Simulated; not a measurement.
# NbSiAs: from the listed structure to its properties, part 2 of 3

This session takes NbSiAs and sets out to relax cell and atoms, see whether it has a gap, which orbitals make up the states near it and how charge is shared and compare with the cell as listed.

DFT r2SCAN, scalar-relativistic, plane waves, PAW. The steps go on from the part before.

## 3. The relaxation

Contents of input.yaml:

```yaml
crystal:
  lattice:
    - [3.4908, 0.0, 0.0]
    - [0.0, 3.4908, 0.0]
    - [0.0, 0.0, 7.8992]
  atoms:
    - { symbol: Nb, position: [0.5, 0.0, 0.2558] }
    - { symbol: Nb, position: [0.0, 0.5, 0.7442] }
    - { symbol: Si, position: [0.0, 0.0, 0.0] }
    - { symbol: Si, position: [0.5, 0.5, 0.0] }
    - { symbol: As, position: [0.5, 0.0, 0.6117] }
    - { symbol: As, position: [0.0, 0.5, 0.3883] }
basis:
  ecutwfc: 500
kpoints:
  mp_grid: { grid: [10, 10, 6] }
hamiltonian:
  xc: r2scan
scf:
  occupations: { method: gaussian, width: 0.1 }
output:
  forces: true
  stress: true
  eigenvalues: true
  write_density: true
  write_potential: true
  elf: true
  volumetric_format: npy
relax:
  adjacent_minimum: "off"
  f_tol: 0.005
  max_steps: 80
  cell: { stress_tol: 0.05 }
```

Started as:

```sh
$ dft run input.yaml --threads 1 --pin off --max-ram 2560MiB --backend cpu --events-out ev --progress --plain --runs-dir out
```

The program printed:

```text
Warning: RAYON_NUM_THREADS=1 ignored (pool sized by the plan → 1); use --threads N
Engine: dft, aarch64-unknown-linux-gnu
Pseudopotentials: kind: paw
Pseudopotential: Nb, paw, valence charge 13, recommended cutoff 500 eV (meta_gga), Nb.paw
Pseudopotential: Si, paw, valence charge 4, recommended cutoff 500 eV (meta_gga), Si.paw
Pseudopotential: As, paw, valence charge 15, recommended cutoff 500 eV (meta_gga), As.paw
Functional definition: r2SCAN
  parameter k0 = 0.174
  parameter k1 = 0.065
  parameter a1 = 4.9479
  exchange = r2scan_x(k0 = k0, k1 = k1, a1 = a1)
  correlation = r2scan_c
Crystal: 6 atoms, lattice volume = 96.257 Å³
Basis set: ecut = 500 eV, 2413 PW (Γ), exchange–correlation on 108×108×240 points (64 copies of the dense FFT grid, shifted against one another)
Bands: 39, of which v1, the nominal top of the filled ones, is band 32 counted from 1 (31 counted from 0)
Symmetry: 16 space group operations
Space group: P4/nmm (ITA 129), of the structure as read, at distance tolerance 4.6e-5 Å
k-points: 84 of 600
Non-local potential: Nb, projectors of the file, l = 0: 3, l = 1: 2, l = 2: 2, l = 3: 1
Non-local potential: Si, projectors of the file, l = 0: 2, l = 1: 2, l = 2: 2
Non-local potential: As, projectors of the file, l = 0: 2, l = 1: 2, l = 2: 3, l = 3: 1
PAW form: soft (Blöchl's): semilocal exchange-correlation on the pseudo side does not see the compensation charge
PAW frozen core: Nb, regenerated for the run's functional (the file was generated under x = pbe(κ = 0.804, μ = 0.2195149727645171), c = pbe(β = 0.06672455060314922))
PAW frozen core: Si, regenerated for the run's functional (the file was generated under x = pbe(κ = 0.804, μ = 0.2195149727645171), c = pbe(β = 0.06672455060314922))
PAW frozen core: As, regenerated for the run's functional (the file was generated under x = pbe(κ = 0.804, μ = 0.2195149727645171), c = pbe(β = 0.06672455060314922))
PAW one-centre angular grid: Nb, 590 points (default); XC on 160 Gauss nodes
PAW one-centre angular grid: Si, 302 points (default); XC on 160 Gauss nodes
PAW one-centre angular grid: As, 590 points (default); XC on 160 Gauss nodes
Initial density: superposition of atomic densities (neutral atoms: chi_scale 0, normalization atom), corrected by the library's trained network
Initial wavefunctions: pseudopotential atomic-orbital guess
Functional: x = r2scan, c = r2scan; τ floored in thin density (d = 2e-4 eV/Å³)
SCF iter   1: F=—  HF=-20138.330293 eV  |F-HF|=—  |Δ(HF+E_count)|=         —  Δρ=8.71e-3  dr2=1.14e-1  dr2_τ=5.02e-2  ethr=1.77e-3  ⟨swp⟩=6.2  Hψ=12967  notcnv=0
preconditioner: auto → Kerker (q_TF=auto, 2.549 Å⁻¹)  [metal: Δε(μ)=0.024 eV  Ē_g=7.764 eV  σ=0.100 eV  W_gap=0.13  n_scr=30 (ndim 8)  ℏωp=20.0 eV  f_vac=0.000  D(μ)=1.36/eV (n_scr^D=4)]
SCF iter   2: F=—  HF=-20138.412363 eV  |F-HF|=—  |Δ(HF+E_count)|=   8.21e-2  Δρ=4.60e-3  dr2=1.92e-2  dr2_τ=1.85e-3  ethr=1.79e-4  ⟨swp⟩=3.0  Hψ=6928  notcnv=0  defer=128
SCF iter   3: F=—  HF=-20138.416150 eV  |F-HF|=—  |Δ(HF+E_count)|=   3.79e-3  Δρ=2.13e-3  dr2=4.96e-3  dr2_τ=8.14e-5  ethr=3.01e-5  ⟨swp⟩=2.5  Hψ=4408  notcnv=0  defer=128
SCF iter   4: F=—  HF=-20138.416950 eV  |F-HF|=—  |Δ(HF+E_count)|=   8.00e-4  Δρ=3.72e-4  dr2=1.67e-4  dr2_τ=2.37e-5  ethr=7.75e-6  ⟨swp⟩=2.1  Hψ=4020  notcnv=0  defer=128
SCF iter   5: F=—  HF=-20138.416986 eV  |F-HF|=—  |Δ(HF+E_count)|=   3.60e-5  Δρ=1.53e-4  dr2=2.03e-5  dr2_τ=5.13e-7  ethr=2.61e-7  ⟨swp⟩=2.0  Hψ=5666  notcnv=0  defer=128
SCF iter   6: F=—  HF=-20138.416999 eV  |F-HF|=—  |Δ(HF+E_count)|=   1.25e-5  Δρ=3.61e-5  dr2=1.60e-6  dr2_τ=2.55e-8  ethr=3.18e-8  ⟨swp⟩=2.0  Hψ=4259  notcnv=0  defer=128
SCF iter   7: F=—  HF=-20138.416999 eV  |F-HF|=—  |Δ(HF+E_count)|=   4.43e-7  Δρ=9.31e-6  dr2=1.91e-7  dr2_τ=2.39e-9  ethr=2.51e-9  ⟨swp⟩=2.0  Hψ=4261  notcnv=0  defer=128
SCF iter   8: F=-20138.416999 eV  HF=-20138.416999 eV  |F-HF|=7.86e-10  |Δ(HF+E_count)|=   3.50e-8  Δρ=2.05e-6  dr2=6.13e-9  dr2_τ=9.26e-11  ethr=1.56e-10  ⟨swp⟩=12.5  Hψ=19983  notcnv=0
SCF 1 converged in 8 iterations: F = -20138.416999 eV  dr2 = 6.13e-9
relax step   1: F+E_penalty+E_count = -20138.41699902 eV  Δ(F+E_penalty+E_count) = +0.000e0 eV  max|allowed force component| = 2.168e-1 eV/Å  Δτ_max = 0.0000 Å  P = +1.481 GPa  Ω = 96.257 Å³  (8 SCF iters, dr2 threshold 1.00e-7 eV, accepted)
Crystal: 6 atoms, lattice volume = 98.015 Å³
Basis set: ecut = 500 eV, 2485 PW (Γ), exchange–correlation on 108×108×240 points (64 copies of the dense FFT grid, shifted against one another)
Initial density: handed on by an earlier stage of this run
Initial wavefunctions: those handed on with the density
iter 1 solved again at ethr=1.61e-5 eV; its pass at ethr=3.10e-3 eV (dr2=1.03e-2 eV) is discarded
SCF iter   1: F=—  HF=-20138.325840 eV  |F-HF|=—  |Δ(HF+E_count)|=         —  Δρ=2.61e-3  dr2=9.88e-3  dr2_τ=1.47e-1  ethr=1.61e-5  ⟨swp⟩=1.0  Hψ=14743  notcnv=0
preconditioner: auto → Kerker (q_TF=auto, 2.541 Å⁻¹)  [metal: Δε(μ)=0.004 eV  Ē_g=7.602 eV  σ=0.100 eV  W_gap=0.02  n_scr=30 (ndim 8)  ℏωp=19.8 eV  f_vac=0.000  D(μ)=1.33/eV (n_scr^D=2)]
SCF iter   2: F=—  HF=-20138.415420 eV  |F-HF|=—  |Δ(HF+E_count)|=   8.96e-2  Δρ=1.63e-3  dr2=3.62e-3  dr2_τ=1.52e-4  ethr=1.54e-5  ⟨swp⟩=2.0  Hψ=6004  notcnv=0
SCF iter   3: F=—  HF=-20138.415725 eV  |F-HF|=—  |Δ(HF+E_count)|=   3.05e-4  Δρ=7.70e-4  dr2=9.23e-4  dr2_τ=4.68e-5  ethr=5.66e-6  ⟨swp⟩=1.5  Hψ=3338  notcnv=0
SCF iter   4: F=—  HF=-20138.415833 eV  |F-HF|=—  |Δ(HF+E_count)|=   1.08e-4  Δρ=1.79e-4  dr2=5.08e-5  dr2_τ=2.22e-6  ethr=1.44e-6  ⟨swp⟩=3.0  Hψ=5983  notcnv=0
SCF iter   5: F=—  HF=-20138.415824 eV  |F-HF|=—  |Δ(HF+E_count)|=   9.35e-6  Δρ=1.38e-4  dr2=2.12e-5  dr2_τ=5.38e-7  ethr=7.94e-8  ⟨swp⟩=2.0  Hψ=5695  notcnv=0
SCF iter   6: F=—  HF=-20138.415826 eV  |F-HF|=—  |Δ(HF+E_count)|=   2.31e-6  Δρ=4.56e-5  dr2=3.79e-6  dr2_τ=1.94e-7  ethr=3.32e-8  ⟨swp⟩=2.0  Hψ=4427  notcnv=0
SCF iter   7: F=-20138.415827 eV  HF=-20138.415827 eV  |F-HF|=6.54e-8  |Δ(HF+E_count)|=   4.40e-7  Δρ=1.28e-5  dr2=2.43e-7  dr2_τ=6.56e-9  ethr=9.37e-10  ⟨swp⟩=6.5  Hψ=21023  notcnv=0
SCF 2 converged in 7 iterations: F = -20138.415827 eV  dr2 = 2.43e-7
relax step   2: F+E_penalty+E_count = -20138.41582670 eV  Δ(F+E_penalty+E_count) = +1.172e-3 eV  max|allowed force component| = 3.079e-1 eV/Å  Δτ_max = 0.0289 Å  P = -1.093 GPa  Ω = 98.015 Å³  energy of the carried Pulay correction = -4.720e-4 eV  (7 SCF iters, dr2 threshold 6.00e-7 eV, rejected (line search))
Crystal: 6 atoms, lattice volume = 97.142 Å³
Basis set: ecut = 500 eV, 2445 PW (Γ), exchange–correlation on 108×108×240 points (64 copies of the dense FFT grid, shifted against one another)
iter 1 solved again at ethr=7.30e-6 eV; its pass at ethr=3.10e-3 eV (dr2=4.67e-3 eV) is discarded
SCF iter   1: F=—  HF=-20138.389855 eV  |F-HF|=—  |Δ(HF+E_count)|=         —  Δρ=1.51e-3  dr2=4.72e-3  dr2_τ=5.62e-2  ethr=7.30e-6  ⟨swp⟩=2.0  Hψ=13916  notcnv=0
preconditioner: auto → Kerker (q_TF=auto, 2.545 Å⁻¹)  [metal: Δε(μ)=0.018 eV  Ē_g=7.657 eV  σ=0.100 eV  W_gap=0.10  n_scr=30 (ndim 8)  ℏωp=19.9 eV  f_vac=0.000  D(μ)=1.30/eV (n_scr^D=2)]
SCF iter   2: F=—  HF=-20138.424170 eV  |F-HF|=—  |Δ(HF+E_count)|=   3.43e-2  Δρ=1.03e-3  dr2=2.40e-3  dr2_τ=3.90e-5  ethr=7.30e-6  ⟨swp⟩=2.0  Hψ=5973  notcnv=0
SCF iter   3: F=—  HF=-20138.424171 eV  |F-HF|=—  |Δ(HF+E_count)|=   2.11e-7  Δρ=3.19e-4  dr2=2.37e-4  dr2_τ=3.36e-5  ethr=3.75e-6  ⟨swp⟩=2.0  Hψ=3758  notcnv=0
SCF iter   4: F=—  HF=-20138.424147 eV  |F-HF|=—  |Δ(HF+E_count)|=   2.39e-5  Δρ=1.85e-4  dr2=2.36e-5  dr2_τ=1.70e-6  ethr=3.70e-7  ⟨swp⟩=3.0  Hψ=5899  notcnv=0
SCF iter   5: F=—  HF=-20138.424151 eV  |F-HF|=—  |Δ(HF+E_count)|=   4.23e-6  Δρ=1.23e-4  dr2=1.24e-5  dr2_τ=6.06e-7  ethr=3.68e-8  ⟨swp⟩=2.0  Hψ=4116  notcnv=0
SCF iter   6: F=—  HF=-20138.424153 eV  |F-HF|=—  |Δ(HF+E_count)|=   2.34e-6  Δρ=2.61e-5  dr2=1.46e-6  dr2_τ=8.46e-8  ethr=1.93e-8  ⟨swp⟩=2.0  Hψ=4511  notcnv=0
SCF iter   7: F=—  HF=-20138.424154 eV  |F-HF|=—  |Δ(HF+E_count)|=   1.24e-6  Δρ=8.47e-6  dr2=8.78e-8  dr2_τ=6.54e-9  ethr=2.28e-9  ⟨swp⟩=2.0  Hψ=5799  notcnv=0
SCF iter   8: F=—  HF=-20138.424154 eV  |F-HF|=—  |Δ(HF+E_count)|=   1.68e-8  Δρ=2.02e-6  dr2=5.50e-9  dr2_τ=2.16e-10  ethr=1.37e-10  ⟨swp⟩=2.0  Hψ=5798  notcnv=0
SCF iter   9: F=—  HF=-20138.424154 eV  |F-HF|=—  |Δ(HF+E_count)|=   1.81e-9  Δρ=1.07e-6  dr2=9.93e-10  dr2_τ=5.70e-11  ethr=8.60e-12  ⟨swp⟩=2.0  Hψ=4456  notcnv=0
SCF iter  10: F=-20138.424154 eV  HF=-20138.424154 eV  |F-HF|=3.64e-12  |Δ(HF+E_count)|=  4.47e-10  Δρ=1.27e-7  dr2=1.36e-11  dr2_τ=9.86e-13  ethr=1.00e-12  ⟨swp⟩=4.1  Hψ=16540  notcnv=0
SCF 3 converged in 10 iterations: F = -20138.424154 eV  dr2 = 1.36e-11
relax step   3: F+E_penalty+E_count = -20138.42415449 eV  Δ(F+E_penalty+E_count) = -7.155e-3 eV  max|allowed force component| = 2.069e-2 eV/Å  Δτ_max = 0.0114 Å  P = +0.116 GPa  Ω = 97.142 Å³  energy of the carried Pulay correction = -2.387e-4 eV  (10 SCF iters, accepted)
[... 10 lines left out ...]
relax step   4: F+E_penalty+E_count = -20138.42413644 eV  Δ(F+E_penalty+E_count) = +1.806e-5 eV  max|allowed force component| = 1.989e-2 eV/Å  Δτ_max = 0.0024 Å  P = -0.018 GPa  Ω = 97.216 Å³  energy of the carried Pulay correction = -2.585e-4 eV  (6 SCF iters, dr2 threshold 4.83e-8 eV, accepted)
[... 9 lines left out ...]
relax step   5: F+E_penalty+E_count = -20138.42418413 eV  Δ(F+E_penalty+E_count) = -4.770e-5 eV  max|allowed force component| = 6.333e-4 eV/Å  Δτ_max = 0.0020 Å  P = -0.000 GPa  Ω = 97.213 Å³  energy of the carried Pulay correction = -2.578e-4 eV  (5 SCF iters, dr2 threshold 2.47e-8 eV, accepted)
Initial wavefunctions: pseudopotential atomic-orbital guess (no wavefunctions were taken with the density)
iter 1 solved again at ethr=6.74e-7 eV; its pass at ethr=3.10e-3 eV (dr2=4.31e-4 eV) is discarded
SCF iter   1: F=—  HF=-20138.424438 eV  |F-HF|=—  |Δ(HF+E_count)|=         —  Δρ=2.86e-5  dr2=7.70e-8  dr2_τ=4.50e-7  ethr=6.74e-7  ⟨swp⟩=3.0  Hψ=20476  notcnv=0
eigensolver tolerance schedule: the retry pair's looser diagonalisation over-reported the residual by 5594.94 of it (diagonalisation noise at an unbounded share of the residual, at the tolerance the schedule requests for it); recorded, not acted on — ethr = c·dr2/N_el stays at c = 1.0e-1
SCF iter   2: F=—  HF=-20138.424438 eV  |F-HF|=—  |Δ(HF+E_count)|=   3.59e-7  Δρ=1.47e-5  dr2=2.62e-8  dr2_τ=3.77e-8  ethr=1.20e-10  ⟨swp⟩=2.6  Hψ=6289  notcnv=0
SCF iter   3: F=—  HF=-20138.424439 eV  |F-HF|=—  |Δ(HF+E_count)|=   9.84e-7  Δρ=1.13e-6  dr2=2.50e-9  dr2_τ=2.65e-10  ethr=4.10e-11  ⟨swp⟩=2.0  Hψ=4455  notcnv=0
SCF iter   4: F=—  HF=-20138.424439 eV  |F-HF|=—  |Δ(HF+E_count)|=  7.28e-10  Δρ=5.77e-7  dr2=3.62e-10  dr2_τ=5.12e-11  ethr=3.91e-12  ⟨swp⟩=2.3  Hψ=4847  notcnv=0
SCF iter   5: F=—  HF=-20138.424439 eV  |F-HF|=—  |Δ(HF+E_count)|=  6.08e-10  Δρ=2.56e-7  dr2=6.11e-11  dr2_τ=1.62e-11  ethr=1.00e-12  ⟨swp⟩=2.0  Hψ=5778  notcnv=0
SCF iter   6: F=-20138.424439 eV  HF=-20138.424439 eV  |F-HF|=4.00e-11  |Δ(HF+E_count)|=  2.55e-11  Δρ=9.62e-8  dr2=2.73e-12  dr2_τ=1.59e-12  ethr=1.00e-12  ⟨swp⟩=5.4  Hψ=13315  notcnv=0
SCF 6 converged in 6 iterations: F = -20138.424439 eV  dr2 = 2.73e-12
relax step   6: F+E_penalty+E_count = -20138.42443887 eV  Δ(F+E_penalty+E_count) = -2.547e-4 eV  max|allowed force component| = 7.575e-4 eV/Å  Δτ_max = 0.0000 Å  P = +0.001 GPa  Ω = 97.213 Å³  stress off target by 6.72e-3 GPa  SCF on the basis re-selected at this cell (its energy is not comparable with the rows above)  (6 SCF iters)
basis re-selected at this cell: Δ(F+E_penalty+E_count) = -2.547e-4 eV, ΔP = +0.001 GPa vs the last step (what re-selecting the basis moved, of the pressure what is left beyond the Pulay correction that the steps carried, after the strain that the cell walked since its last selection, with what the two solves' SCF thresholds leave and, on support functions, any second-order correction that the steps lacked; it is no measure of the basis error at this ecutwfc). This SCF's stress stands 6.72e-3 GPa from its target on what of the cell is left free (relax.cell.stress_tol is 5.00e-2 GPa) and its largest allowed force component is 7.57e-4 eV/Å (relax.f_tol is 5.00e-3 eV/Å): within both
SCF converged after 6 iterations
Free energy (F): -20138.424439 eV
Harris-Foulkes:  -20138.424439 eV  (|F-HF|=4.00e-11)
Internal energy: -20138.418045 eV  (E = F + TS)
E sigma→0 (E₀):  -20138.421242 eV
Entropy (-TS):   -0.006394 eV (-1.066 meV/atom)
Fermi energy:    14.983483 eV
--- Per-component energies (eV) ---
  E_band       = -538.809207
  E_kinetic    = 1082.098219
  E_local      = -5716.125879  (includes V_loc(G=0)·N_el)
  E_nonlocal   = -1052.301557
  E_hartree    = 2817.858277
  E_xc         = -595.809130
  E_vxc        = -748.594582  (∫ρ·V_xc dr)
  E_paw        = -10915.463215  (= ΣΔE_a)
  E_vpaw       = 217.970002  (= ΣTr[D̂ρ^β])
  E_aug_tail   = 0.000004  (compensation charges beyond the density's cutoff)
  E_vtau       = 42.428048  (kinetic-family band-sum trace: ∫τ·v_τ [+ j·A + Jᵃ·Aᵃ] dr)
  E_ewald      = -5755.222221
  E_core_change = -3.452543  (= ΣΔE_core)
  E_smearing   = -0.006394  (= −TS)
  E_closure    = 0.000000  (closes the sum)
  Σ components = -20138.424439   (vs F -20138.424439, Δ=0.00e0)
--- Forces (eV/Å), atoms counted from 1 ---
  atom   1  Nb     0.00000000     0.00000000    -0.00075748
  atom   2  Nb    -0.00000000    -0.00000000     0.00075748
  atom   3  Si     0.00000000    -0.00000000     0.00000000
  atom   4  Si    -0.00000000     0.00000000    -0.00000000
  atom   5  As     0.00000000    -0.00000000     0.00028794
  atom   6  As     0.00000000     0.00000000    -0.00028794
  max |Σ_I F_I| component: 0.00e0 eV/Å
--- Stress (GPa, compression-positive) ---
       -0.002424      -0.000000       0.000000
       -0.000000      -0.002424       0.000000
        0.000000       0.000000       0.006723
  P = ⅓ Tr σ = 0.0006 GPa (0.006 kbar)
--- Band table (eV; the first three rows and the last of 84) ---
  k-point 0: bands = ["-42.0048", "-42.0039", "-21.5641", "-21.5629", "-21.5592", "-21.5592", "-21.5531", "-21.5466", "-21.5456", "-21.5425", "-21.5425", "-21.5418", "-17.4396", "-17.3957", "-17.3507", "-17.3507", "-17.3457", "-17.3457", "0.6133", "2.5129", "3.5605", "9.6967", "10.2883", "11.2487", "11.2809", "11.2809", "12.2098", "12.7995", "12.7995", "14.1004", "14.3299", "14.3299", "15.7939", "15.8134", "15.9911", "16.6009", "16.9914", "16.9914", "19.1759"]
  k-point 1: bands = ["-42.0047", "-42.0039", "-21.5641", "-21.5629", "-21.5592", "-21.5592", "-21.5531", "-21.5466", "-21.5456", "-21.5425", "-21.5425", "-21.5418", "-17.4368", "-17.3985", "-17.3505", "-17.3505", "-17.3460", "-17.3460", "0.6706", "2.2810", "3.7802", "9.2116", "10.8668", "11.2684", "11.3227", "11.3227", "12.1720", "12.6374", "12.6374", "14.2334", "14.5541", "14.5541", "15.4954", "15.8053", "15.9785", "16.6946", "16.8744", "16.8744", "18.3084"]
  k-point 2: bands = ["-42.0045", "-42.0041", "-21.5641", "-21.5629", "-21.5592", "-21.5592", "-21.5531", "-21.5467", "-21.5456", "-21.5425", "-21.5425", "-21.5418", "-17.4292", "-17.4061", "-17.3498", "-17.3498", "-17.3466", "-17.3466", "0.8181", "1.8996", "4.1114", "8.7098", "11.3125", "11.4283", "11.4283", "11.6330", "12.0929", "12.3502", "12.3502", "14.3385", "15.0061", "15.0061", "15.1112", "15.8354", "15.9459", "16.5749", "16.5749", "16.9026", "17.3296"]
  k-point 83: bands = ["-41.9836", "-41.9836", "-21.5651", "-21.5651", "-21.5643", "-21.5643", "-21.5462", "-21.5462", "-21.5440", "-21.5440", "-21.5356", "-21.5356", "-17.4939", "-17.4939", "-17.4918", "-17.4918", "-17.3676", "-17.3676", "3.7571", "3.7571", "6.9727", "6.9727", "8.0445", "8.0445", "8.9553", "8.9553", "12.1231", "12.1231", "12.2723", "12.2723", "12.2964", "12.2964", "16.1447", "16.1447", "17.4330", "17.4330", "18.6591", "18.6591", "18.9735"]
--- Relaxed structure (5 steps of the walk, 4 accepted, 1 SCFs on fresh bases) ---
  F+E_penalty+E_count = -20138.42443887 eV   max|allowed force component| = 7.575e-4 eV/Å   (the final SCF, on the basis selected at the relaxed cell)
  cell:  # Å, volume = 97.2135 Å³
    - [3.5042112367425906, -3.6674239216227085e-34, 1.0635530159131985e-33]
    - [-1.4669695686490834e-34, 3.5042112367425906, 1.4669695686490834e-34]
    - [2.4066742683216194e-33, 3.319550251138089e-34, 7.916730767510235]
  atoms:
    - { symbol: Nb, position: [0.49999999999999994, -5.345529420184391e-51, 0.2543494416699479] }
    - { symbol: Nb, position: [1.7126240314546926e-34, 0.49999999999999994, 0.7456505583300522] }
    - { symbol: Si, position: [-1.9424996379684092e-34, 1.0125300561951093e-55, 3.660124814278278e-20] }
    - { symbol: Si, position: [0.49999999999999994, 0.49999999999999994, 3.660124814278229e-20] }
    - { symbol: As, position: [0.49999999999999994, 0.0, 0.6130969085978593] }
    - { symbol: As, position: [-2.873577242797911e-35, 0.49999999999999994, 0.3869030914021409] }
```

Run time: 4.7 min. Hardware: 1 thread of Arm Neoverse V1, shared host; peak memory 0.75 GiB.

The steps of the relaxation:

```csv
step,energy from step 1 (eV/cell),largest force component (eV/Å),pressure (GPa),volume (Å³)
1,0.0000,0.2168,1.48,96.26
2,0.0012,0.3079,-1.09,98.02
3,-0.0072,0.0207,0.12,97.14
4,-0.0071,0.0199,-0.02,97.22
5,-0.0072,0.0006,0.00,97.21
6,-0.0074,0.0008,0.00,97.21
```

Step 1 is the start. Step 6 repeats the geometry before it on a plane-wave basis chosen anew for that cell, so its energy need not be comparable with the rows above. Step 2 was tried and not accepted.

|  | before | after | change |
| --- | --- | --- | --- |
| a (Å) | 3.491 | 3.504 | +0.4 % |
| b (Å) | 3.491 | 3.504 | +0.4 % |
| c (Å) | 7.899 | 7.917 | +0.2 % |
| volume (Å³/atom) | 16.04 | 16.20 | +1.0 % |
| shortest distance (Å) | 2.468 | 2.478 | +0.4 % |
| space group (0.01 Å) | P4/nmm | P4/nmm | same |

The run keeps the 16 symmetry operations of the start, so it could not have lowered the symmetry.

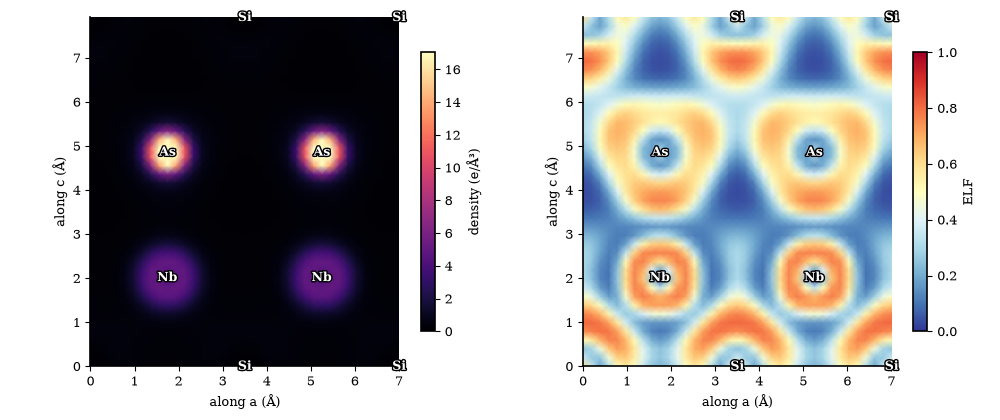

Density (left) and ELF (right) in a lattice plane of the grid's cell (edges 3.50 and 7.92 Å, at 0.000 of the third edge), which holds Nb and Si and As. Only atoms in the plane are labelled; the density scale stops at 17.04 e/Å³. Both are smooth fields of the valence electrons: close to the nuclei they are not physical.

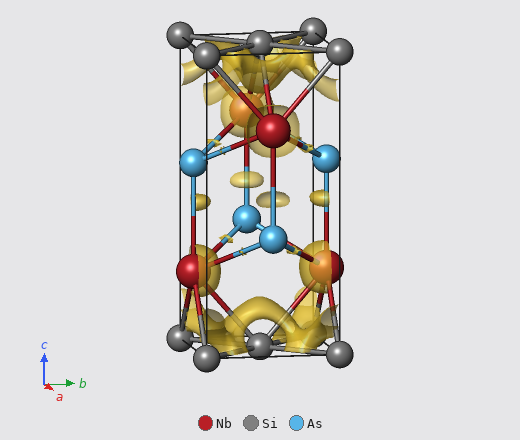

Surface of ELF = 0.70, drawn in one cell.

The highest ELF values outside the cores: 0.81 beside Si, off the lines to its neighbours, 1.0 Å from Si; 0.76 on the As–Nb line, 1.1 Å from As; 0.76 on the Si–Si line, 1.1 Å from Si.

(Continued in part 3 of 3.)
